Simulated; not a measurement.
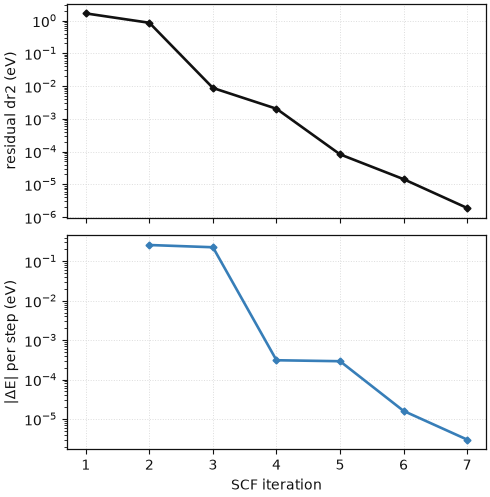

The plot shows the SCF iterations of a calculation: density residual dr2, step-to-step change of the Harris–Foulkes energy.

GeW₃ (4 atoms in the cell), run with an electronic-structure code.

```
crystal:
  lattice:
    - [0.0, 3.1600943988, 3.1600943988]
    - [3.1600943988, 0.0, 3.1600943988]
    - [3.1600943988, 3.1600943988, 0.0]
  atoms:
    - { symbol: Ge, position: [0.5, 0.5, 0.5] }
    - { symbol: W, position: [0.25, 0.25, 0.25] }
    - { symbol: W, position: [0.0, 0.0, 0.0] }
    - { symbol: W, position: [0.75, 0.75, 0.75] }
basis:
  ecutwfc: 420
kpoints:
  mp_grid: { grid: [12, 12, 12] }
hamiltonian:
  xc: pbe
  dispersion: d3bjatm
  pseudopotentials: { kind: paw_fr }
scf:
  occupations: { method: gaussian, width: 0.1 }
output:
  forces: true
  eigenvalues: true
  stress: true
magnetization:
  noncollinear: true
  spin_orbit: true
```

Launched with:
```bash
dft run input.yaml --threads 1 --pin off --max-ram 2560MiB --backend cpu --events-out ev --progress --plain --runs-dir out
```

### Did the calculation converge?

It did not finish: the time limit cut it off after 7 iterations. The residual is still falling at the last step (down to 1.9 × 10⁻⁶).

### What is the residual at the start and at the end?

It starts near 2 and ends near 2 × 10⁻⁶ eV.

The run behind this (4 atoms in its input) was stopped at its time limit after 96 s of wall time on one thread of Intel Xeon at 2.5 GHz (Skylake/Cascade Lake), with a peak memory of 0.78 GiB. The host was shared, so the time is rough. The program was a development build.
